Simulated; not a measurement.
**Vibrations at H_i in Al2O3 (R-3c)**

Which modes are local to H_i in Al2O3 (R-3c), and how do they shift with mass?

Program: an electronic-structure code. Level of theory: plane-wave PAW DFT, PBE; finite-displacement force constants among the atoms nearest to a defect, the others at rest. Results are calculated unless marked as measured.

## 1. Starting point

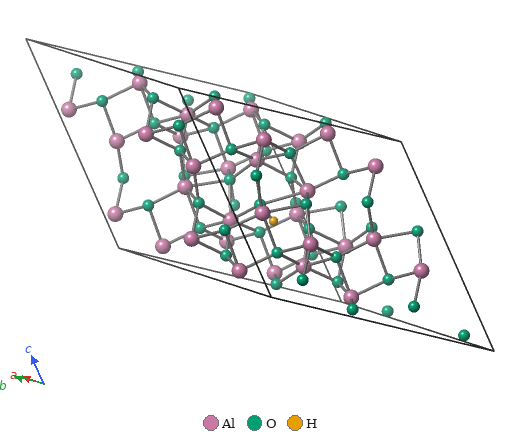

The starting structure, seen from a free direction (aluminium pink, oxygen teal, hydrogen orange). Bonds to atoms that aren't drawn are left out.

The cell holds 81 atoms: 32 Al, 48 O and 1 H. Cell: a = 10.363 Å, b = 10.363 Å, c = 10.363 Å, α = 55.3°, β = 55.3°, γ = 55.3°. It derives from Al2O3 (space group R-3c). Nearest the centre at fractional (0.731, 0.199, 0.496): O49 at 1.05 Å, H81 at 1.45 Å, Al54 at 1.58 Å, Al41 at 1.75 Å, O80 at 1.83 Å, O58 at 1.87 Å, O46 at 2.28 Å, Al53 at 2.30 Å. The cell carries charge +1.

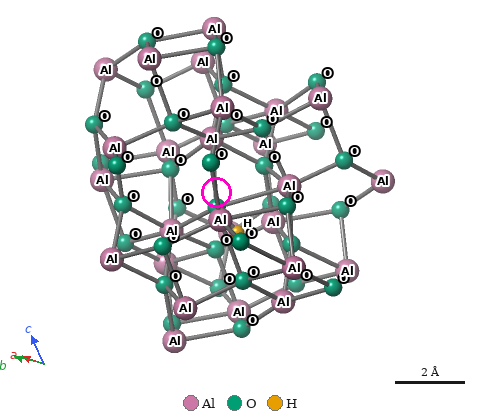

The atoms within 5 Å of the centre. A ring marks the centre wherever it is empty.

The cell's shortest repeat is 9.6 Å.

## 2. Vibrational modes, charge +1

Displacing only the atoms next to the defect is far cheaper than the whole cell and serves for modes that stay there; each atom costs up to six self-consistent solves.

The 6 atoms nearest to the defect's light atom are displaced in turn, the others stay at rest.

File phon.qp1/input.yaml:

```yaml
crystal:
  lattice:
    - [4.80856007, 2.77622345, 8.74991451]
    - [-4.80856007, 2.77622345, 8.74991451]
    - [0.0, -5.5524469, 8.74991451]
  atoms:
    - { symbol: Al, position: [0.32387786639, 0.32229403028, 0.32443744002] }
    - { symbol: Al, position: [0.4153230742, 0.43432214962, 0.42429881741] }
[... 1 atom line left out ...]
    - { symbol: Al, position: [0.18056369916, 0.17394509445, 0.17601238624] }
    - { symbol: O, position: [0.22292724757, 0.02777198919, 0.37661318203] }
[... 1 atom line left out ...]
    - { symbol: O, position: [0.0344456885, 0.37420930202, 0.22211583229] }
[... 3 atom lines left out ...]
    - { symbol: Al, position: [0.32512298937, 0.32341876171, 0.82355134769] }
[... 1 atom line left out ...]
    - { symbol: Al, position: [0.07543078433, 0.07269993149, 0.57569867946] }
[... 2 atom lines left out ...]
    - { symbol: O, position: [0.47457489716, 0.12391842596, 0.77629376195] }
[... 1 atom line left out ...]
    - { symbol: O, position: [0.37611409841, 0.2211263171, 0.53078940786] }
[... 1 atom line left out ...]
    - { symbol: O, position: [0.27950438733, 0.47128040883, 0.62520155381] }
[... 5 atom lines left out ...]
    - { symbol: O, position: [0.47159059666, 0.62529343195, 0.27944573118] }
[... 2 atom lines left out ...]
    - { symbol: O, position: [0.12515084096, 0.77802854754, 0.47385091216] }
[... 7 atom lines left out ...]
    - { symbol: O, position: [0.02846793588, 0.87461458747, 0.72321397462] }
[... 3 atom lines left out ...]
    - { symbol: Al, position: [0.83897731888, 0.33215200876, 0.31712543482] }
    - { symbol: Al, position: [0.92897916841, 0.42748602927, 0.42985509583] }
[... 1 atom line left out ...]
    - { symbol: Al, position: [0.67495508732, 0.17601126176, 0.17429216169] }
    - { symbol: O, position: [0.71658729476, 0.03823311535, 0.37919174478] }
    - { symbol: O, position: [0.97088367796, 0.12758639696, 0.28046079003] }
    - { symbol: O, position: [0.52765937885, 0.37509454054, 0.22282828411] }
    - { symbol: O, position: [0.87434358456, 0.2213933251, 0.03090965275] }
    - { symbol: O, position: [0.63201251221, 0.28534786922, 0.45135391395] }
    - { symbol: O, position: [0.78098969803, 0.47229531774, 0.12562928759] }
[... 2 atom lines left out ...]
    - { symbol: Al, position: [0.56449507693, 0.06043600969, 0.59056307324] }
    - { symbol: Al, position: [0.68223567108, 0.16874659282, 0.6835687674] }
    - { symbol: O, position: [0.7235066826, 0.02490645432, 0.87944528052] }
[... 1 atom line left out ...]
    - { symbol: O, position: [0.53224283512, 0.37150918944, 0.71693252958] }
    - { symbol: O, position: [0.87542726704, 0.22228577752, 0.52903257871] }
[... 1 atom line left out ...]
    - { symbol: O, position: [0.77904993844, 0.47113614404, 0.62720783284] }
[... 1 atom line left out ...]
    - { symbol: Al, position: [0.92745778707, 0.92667250526, 0.42829585345] }
[... 1 atom line left out ...]
    - { symbol: Al, position: [0.67640724667, 0.6770437083, 0.17688119735] }
    - { symbol: O, position: [0.72512857236, 0.52854775051, 0.37492016521] }
[... 5 atom lines left out ...]
    - { symbol: Al, position: [0.82570868976, 0.82112404138, 0.82677772889] }
[... 1 atom line left out ...]
    - { symbol: Al, position: [0.57486877805, 0.57257742437, 0.57489883629] }
[... 3 atom lines left out ...]
    - { symbol: O, position: [0.52686613632, 0.86734254624, 0.72937839736] }
[... 2 atom lines left out ...]
    - { symbol: O, position: [0.77561887807, 0.97437442122, 0.62690416977] }
    - { symbol: H, position: [0.67998626777, 0.22285630197, 0.3776128841] }
  host:
    repeats: [2, 2, 2]
    atoms:
      - { symbol: Al, position: [0.64787544, 0.64787544, 0.64787544] }
      - { symbol: Al, position: [0.85212456, 0.85212456, 0.85212456] }
      # ... 8 more atoms of the perfect host
total_charge: 1
basis:
  ecutwfc: 420
  xc_grid: 2
hamiltonian:
  xc: pbe
kpoints:
  mp_grid: { grid: [1, 1, 1] }
scf:
  occupations: { method: fermi_dirac, width: 0.01 }
  max_iter: 60
output: {}
checkpoint:
  read: "../qp1.relax_smeared.run"
  write: "../phon.qp1.run"
  compress: false
  write_wavefunctions: false
  write_every: 100000
phonons:
  supercell: [1, 1, 1]
  displaced_sites: [40, 44, 46, 48, 52, 80]
```

Run with:

```sh
$ dft run input.yaml --threads 4 --pin off --max-ram 7536MiB --backend cpu --events-out ev --progress --plain --runs-dir out
```

Numbers of over 12 decimals in the logs are rounded to 6 here.

What it wrote:

```text
[... repeated set-up lines and file paths are left out, and long positions are rounded to six places ...]
Engine: dft, x86_64-unknown-linux-gnu
Pseudopotentials: kind: paw
Pseudopotential: Al, paw, valence charge 3, recommended cutoff 420 eV (normal), Al.paw
Pseudopotential: O, paw, valence charge 6, recommended cutoff 420 eV (normal), O.paw
Pseudopotential: H, paw, valence charge 1, recommended cutoff 420 eV (normal), H.paw
Functional definition: PBE
  parameter kappa = 0.804
  parameter beta = 0.066725
  exchange = pbe_x(kappa = kappa, mu = beta*pi^2/3)
  correlation = pbe_c(beta = beta)
Crystal: 81 atoms, lattice volume = 700.849 Å³
Basis set: ecut = 420 eV, 13757 PW (Γ), exchange–correlation on 144×144×144 points (8 copies of the dense FFT grid, shifted against one another)
Bands: 273, of which v1, the nominal top of the filled ones, is band 192 counted from 1 (191 counted from 0)
Symmetry: 1 space group operations
k-points: 1
Non-local potential: Al, projectors of the file, l = 0: 2, l = 1: 2, l = 2: 1
Non-local potential: O, projectors of the file, l = 0: 2, l = 1: 2, l = 2: 1
Non-local potential: H, projectors of the file, l = 0: 2, l = 1: 1
PAW form: soft (Blöchl's): semilocal exchange-correlation on the pseudo side does not see the compensation charge
PAW one-centre angular grid: Al, 110 points (default); XC on 64 Gauss nodes
PAW one-centre angular grid: O, 110 points (default); XC on 64 Gauss nodes
PAW one-centre angular grid: H, 110 points (default); XC on 64 Gauss nodes
Initial density: read from a saved state, or passed on in memory by an earlier SCF of this step, an earlier step, the calling program or the single point that the run made first
Initial wavefunctions: those read from a saved state, or passed on in memory by an earlier step or the calling program
Functional: x = pbe(κ = 0.804, μ = 0.219515), c = pbe(β = 0.066725)
iter 1 solved again at ethr=1.00e-12 eV; its pass at ethr=3.10e-3 eV (dr2=2.90e-9 eV) is discarded
SCF iter   1: F=—  HF=-44581.133489 eV  |F-HF|=—  |Δ(HF+E_count)|=         —  Δρ=6.03e-7  dr2=2.87e-9  ethr=1.00e-12  ⟨swp⟩=3.0  Hψ=951  notcnv=0
preconditioner: auto → Resta (q_TF=auto, 2.468 Å⁻¹)  ε∞=3.5  [insulator: Δε(μ)=5.785 eV  Ē_g=17.249 eV  σ=0.010 eV  W_gap=1.00  n_scr=174 (ndim 8)  ℏωp=27.5 eV  f_vac=0.000  D(μ)=0.00/eV (n_scr^D=0)  ε∞_Penn≈3.5]
SCF iter   2: F=—  HF=-44581.133489 eV  |F-HF|=—  |Δ(HF+E_count)|=  4.00e-10  Δρ=3.71e-7  dr2=1.18e-9  ethr=1.00e-12  ⟨swp⟩=1.0  Hψ=273  notcnv=0
SCF iter   3: F=—  HF=-44581.133489 eV  |F-HF|=—  |Δ(HF+E_count)|=  4.58e-10  Δρ=2.18e-7  dr2=2.80e-10  ethr=1.00e-12  ⟨swp⟩=1.0  Hψ=273  notcnv=0
SCF iter   4: F=-44581.133489 eV  HF=-44581.133489 eV  |F-HF|=1.46e-11  |Δ(HF+E_count)|=  1.46e-11  Δρ=2.42e-8  dr2=4.08e-12  ethr=1.00e-12  ⟨swp⟩=3.0  Hψ=886  notcnv=0
SCF 1 converged in 4 iterations: F = -44581.133489 eV  dr2 = 4.08e-12
[...]
SCF 2 converged in 8 iterations: F = -44581.133434 eV  dr2 = 2.60e-12
[...]
SCF 3 converged in 5 iterations: F = -44581.133436 eV  dr2 = 8.71e-13
[...]
SCF 4 converged in 8 iterations: F = -44581.133435 eV  dr2 = 2.64e-12
[...]
SCF 5 converged in 5 iterations: F = -44581.133434 eV  dr2 = 8.69e-13
[...]
SCF 6 converged in 8 iterations: F = -44581.133446 eV  dr2 = 2.73e-12
[...]
SCF 7 converged in 5 iterations: F = -44581.133435 eV  dr2 = 7.74e-13
[...]
SCF 8 converged in 8 iterations: F = -44581.133431 eV  dr2 = 3.89e-12
[...]
SCF 9 converged in 5 iterations: F = -44581.133430 eV  dr2 = 9.51e-13
[...]
SCF 10 converged in 8 iterations: F = -44581.133416 eV  dr2 = 3.58e-12
[...]
SCF 11 converged in 5 iterations: F = -44581.133399 eV  dr2 = 1.07e-12
[...]
SCF 12 converged in 8 iterations: F = -44581.133433 eV  dr2 = 4.21e-12
[...]
SCF 13 converged in 5 iterations: F = -44581.133444 eV  dr2 = 1.66e-12
[...]
SCF 14 converged in 8 iterations: F = -44581.133409 eV  dr2 = 4.84e-12
[...]
SCF 33 converged in 5 iterations: F = -44581.133427 eV  dr2 = 9.59e-13
[...]
SCF 34 converged in 8 iterations: F = -44581.133435 eV  dr2 = 2.45e-12
[...]
SCF 35 converged in 5 iterations: F = -44581.133423 eV  dr2 = 1.11e-12
[...]
SCF 36 converged in 8 iterations: F = -44581.133434 eV  dr2 = 1.98e-12
[...]
SCF 37 converged in 5 iterations: F = -44581.133401 eV  dr2 = 1.09e-12
SCF converged after 4 iterations
Free energy (F): -44581.133489 eV
Harris-Foulkes:  -44581.133489 eV  (|F-HF|=1.46e-11)
Internal energy: -44581.133489 eV  (E = F + TS)
E sigma→0 (E₀):  -44581.133489 eV
Fermi energy:    10.291626 eV
--- Per-component energies (eV) ---
  E_band       = 420.834394
  E_kinetic    = 9430.058252
  E_local      = -16076.503684  (includes V_loc(G=0)·N_el)
  E_nonlocal   = 2587.579489
  E_hartree    = 5951.823044
  E_xc         = -4898.241401
  E_vxc        = -5562.997239  (∫ρ·V_xc dr)
  E_paw        = -22568.220139  (= ΣΔE_a)
  E_vpaw       = -1861.068584  (= ΣTr[D̂ρ^β])
  E_aug_tail   = 0.120074  (compensation charges beyond the density's cutoff)
  E_ewald      = -19007.749124
  E_smearing   = -0.000000  (= −TS)
  E_closure    = 0.000000  (closes the sum)
  E_deformation_potential = 18.204229  (in the stress; not in F)
  Σ components = -44581.133489   (vs F -44581.133489, Δ=0.00e0)
--- Forces (eV/Å), atoms counted from 1 ---
  atom   1  Al     0.00220663     0.00023464    -0.00257656
  atom   2  Al     0.00045702     0.00112816    -0.00429356
  [... 38 atoms left out ...]
  atom  41  Al    -0.00099304     0.00249529     0.00665729
  [... 3 atoms left out ...]
  atom  45  O     -0.00056922    -0.00051557     0.00302217
  atom  46  O     -0.00026590     0.00054672    -0.00119228
  [... 2 atoms left out ...]
  atom  49  O     -0.00187669    -0.00021061     0.00077940
  [... 3 atoms left out ...]
  atom  53  Al     0.00026545     0.00336459    -0.00229000
  atom  54  Al     0.00086582    -0.00005788     0.00395922
  [... 3 atoms left out ...]
  atom  58  O     -0.00043731    -0.00127180    -0.00157350
  [... 3 atoms left out ...]
  atom  62  Al    -0.00025767     0.00048032    -0.00207586
  [... 17 atoms left out ...]
  atom  80  O      0.00135299    -0.00178598     0.00048375
  atom  81  H     -0.00009752    -0.00544247    -0.00573153
  max |Σ_I F_I| component: 7.76e-7 eV/Å
--- Band table (eV) ---
  k-point 0: bands = ["-12.4207", "-11.4660", "-10.6789", "-10.6063", [... 265 left out ...] "20.2687", "20.2997", "20.3234", "20.3763"]
--- Phonons: 36 displaced members + reference (amplitude 0.0025 Å, Σ member SCF iterations 234) ---
  symmetry images taken by strict's conditions (phonons.symmetry_images: auto; settled by no image being taken that strict refuses)
  force constants formed among 6 of 81 sites (Al 40, O 44, O 46, O 48, Al 52, H 80); the other 75 at rest. The modes move the named sites alone.
  the frequencies, the zero-point energy and the sums are of the block with the acoustic sum rule laid on its rows. Row sums over every site: 1.5e-4 eV/Å² at the most
  transpose residual: 2.5e-4 eV/Å²
  largest component of a force at the reference: 6.7e-3 eV/Å on a named site, 6.2e-3 eV/Å on a site at rest
  frequencies among the named sites at Γ of the cell (cm⁻¹): 337.58 366.55 378.84 383.44 418.81 435.81 441.94 453.62 459.54 473.67 510.36 534.17 575.83 605.34 625.32 911.67 1261.20 3027.18
  unstable modes among the named sites: 0
  frequencies as built, with no sum rule (cm⁻¹): 337.57 366.55 378.84 383.44 418.81 435.81 441.94 453.62 459.54 473.67 510.36 534.17 575.83 605.34 625.32 911.66 1261.20 3027.18
  zero-point energy: 0.756357 eV/cell   skipped modes (ω ≤ 0): 0
  not written: the harmonic force-constant file, the file of eigenvectors (these modes' are written with the force constants), the density of states and the dispersion, which are of every site
```

Run time: 87 s. Hardware: 4 threads of Intel Xeon Platinum 8488C (Sapphire Rapids), shared host; peak memory 1.1 GiB; 5.3 min of CPU time.

Frequencies (cm⁻¹): 338, 367, 379, 383, 419, 436, 442, 454, 460, 474, 510, 534, 576, 605, 625, 912, 1261, 3027.

The highest modes, neighbours within 0.3 cm⁻¹ together, with the atoms that hold the largest share of the mass-weighted motion:

```csv
mode (cm⁻¹),modes,mostly on,share
3027,1,H81,0.94
1261,1,H81,0.96
912,1,H81,0.83
625,1,2 O atoms,0.90
605,1,3 O atoms,0.92
576,1,3 O atoms,0.51
534,1,O47,0.89
510,1,O45,0.73
474,1,3 O atoms,0.83
460,1,2 O atoms,0.59
454,1,Al41,0.81
442,1,2 Al atoms,0.84
```

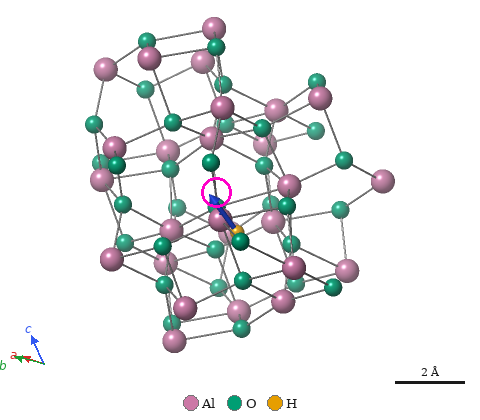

Displacements in the mode at 3027 cm⁻¹; arrows are exaggerated. A ring marks the centre wherever it is empty.

The same force constants with one atom's mass changed (harmonic; one of equivalent atoms and modes; a selection: the three modes with most weight on each atom were tried, and rows pass where the shift fits the atom's share). 0.113 u is the muon, whose zero-point motion makes the harmonic value poor.

```csv
atom,mass (u),new mass (u),mode (cm⁻¹),with the new mass (cm⁻¹),old over new
H81,1.008,0.113,3027,8790,0.344
H81,1.008,0.113,1261,3705,0.340
H81,1.008,2.014,3027,2205,1.373
H81,1.008,2.014,1261,911,1.385
H81,1.008,2.014,912,710,1.284
H81,1.008,3.016,3027,1853,1.634
H81,1.008,3.016,1261,764,1.650
O45,15.999,17.999,625,615,1.017
O45,15.999,17.999,510,489,1.044
O49,15.999,17.999,474,460,1.031
O49,15.999,17.999,338,327,1.033
```

## 3. What came out

```json
{"atoms displaced": "6", "highest modes": "3027, 1261, 912, 625 cm⁻¹", "highest mode lies on": "H81, share 0.94"}
```

**Reading.** The highest mode among the displaced atoms lies at 3027 cm⁻¹, with a share of 0.94 on H81. More than 3 % above the host's highest zone-centre mode (862 cm⁻¹, from a linear-response run of the host's unit cell, which may be at another functional or a lower cutoff, so it is good to some per cent) lie 3027 cm⁻¹ (H81), 1261 cm⁻¹ (H81), 912 cm⁻¹ (H81). A mode above the host's spectrum can't spread into the crystal, and holding atoms can only lower the highest mode, so that one is local unless the host has higher modes off the zone centre. In the relaxed cell the nearest neighbours of H81 are O49 at 1.01 Å, O45 at 1.72 Å and Al53 at 2.05 Å. Deuterium moves the 3027 cm⁻¹ mode to 2205 cm⁻¹, a ratio of 1.373 against √2 = 1.414 for a hydrogen on a fixed wall. These values are harmonic: anharmonicity lowers a free stretch of hydrogen by some per cent, and for hydrogen in a short hydrogen bond or a bridge it is much larger. Limits: harmonic modes at zero temperature, the far atoms held, one cell of 81 atoms sampled at the zone centre, and PBE's own bond lengths, which move frequencies by a few per cent.

[Logs are printed without paths, hosts, clocks, repeated set-up lines and the standing remarks that a program may print on its own settings, such as how far it seeks lower states.]

[Hosts, paths, dates, database ids (printed as entryN), source tags and the programs' standing remarks are cut or masked in the printed files.]

[For some hosts the program warned that the k-mesh of the response run may be too coarse for force constants and the static dielectric constant; such warnings are not shown here.]
